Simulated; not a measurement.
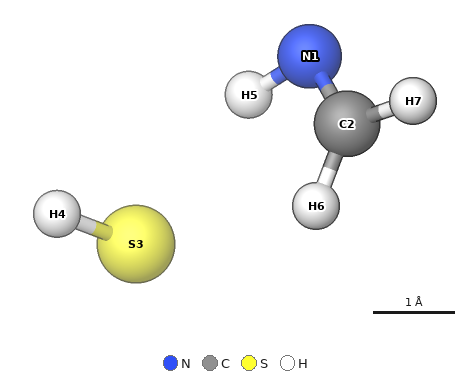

*The structure as given in the input (ball-and-stick view, seen at a tilt; atoms are numbered from 1 in the order of the input).*

Bond lengths as drawn: C–H 1.10 Å, C–N 1.26 Å, H–N 1.04 Å and H–S 1.35 Å.

CH₄NS (charge −1): single-point calculation

The run: single-point calculation of CH₄NS, charge −1. Method and program: RKS B3LYP-D4/def2-TZVPPD.

The geometry comes from this level: PBE0-D4/def2-TZVPD.

Input:
```yaml
crystal:
  periodic: [false, false, false]
  atoms:
    - {symbol: N, position_ang: [-0.635031, 0.683160, 0.113568]}
    - {symbol: C, position_ang: [0.590571, 0.638162, -0.174534]}
    - {symbol: S, position_ang: [-0.506587, -2.576602, 0.996013]}
    - {symbol: H, position_ang: [-0.274025, -2.313192, 2.294556]}
    - {symbol: H, position_ang: [-0.901720, -0.265302, 0.451973]}
    - {symbol: H, position_ang: [1.184345, -0.277828, -0.055767]}
    - {symbol: H, position_ang: [1.095754, 1.534322, -0.557202]}
basis:
  gaussian: {orbitals: "def2-TZVPPD.json"}
total_charge: -1
hamiltonian: {xc: {name: B3LYP}, dispersion: d4}
```

Command:
```bash
dft run in.yaml --threads 2 --pin off --events-out ev --progress --plain --max-ram 4352MiB
```

Log:
```
Functional definition: B3LYP
  name "B3LYP"
  cite "Stephens, Devlin, Chabalowski & Frisch, J. Phys. Chem. 98, 11623 (1994) doi:10.1021/j100096a001"
  cite "Becke, Phys. Rev. A 38, 3098 (1988) doi:10.1103/PhysRevA.38.3098"
  cite "Lee, Yang & Parr, Phys. Rev. B 37, 785 (1988) doi:10.1103/PhysRevB.37.785"
  cite "Vosko, Wilk & Nusair, Can. J. Phys. 58, 1200 (1980) doi:10.1139/p80-159"
  parameter a0 = 0.2
  parameter ax = 0.72
  parameter ac = 0.81
  exchange = (1 - a0 - ax)*slater_x + ax*b88_x + a0*exact_x
  correlation = (1 - ac)*vwn_rpa_c + ac*lyp_c
933 factors; their error is unknown
mean field evaluation 1: about -13428.6159 eV, gradient 2.6e1 eV
mean field evaluation 2: about -13427.4126 eV, gradient 3.5e1 eV
mean field evaluation 4: about -13430.2418 eV, gradient 2.4e0 eV
mean field evaluation 8: about -13430.2529 eV, gradient 3.2e-2 eV
mean field evaluation 16: about -13430.2660 eV, gradient 3.3e-5 eV
mean field -13430.26604036 eV, -493.5531736219 hartree, gradient 3.3e-5 eV, S^2 0.000000; 0 other end points of the search recorded, 0 dependent functions left out
reference -13430.26629470 eV, -493.5531829688 hartree; 17, 17 occupied and 176, 176 virtual orbitals, 933 factors
Total energy: -13430.43414298 eV, -493.5593512793 hartree
```

Summary:

```json
{"quantity": "outcome", "value": "converged"}
{"quantity": "total energy", "value": "−13430.4341 eV"}
{"quantity": "mean-field energy", "value": "−13430.2663 eV"}
{"quantity": "dispersion energy", "value": "−0.1678 eV"}
{"quantity": "SCF solution under orbital rotations", "value": "stable"}
{"quantity": "hardware", "value": "2 threads of Intel Xeon, 11 GiB of memory available, shared host"}
{"quantity": "wall time", "value": "1.4 s (CPU time 2.6 s)"}
{"quantity": "peak memory", "value": "0.37 GiB"}
```
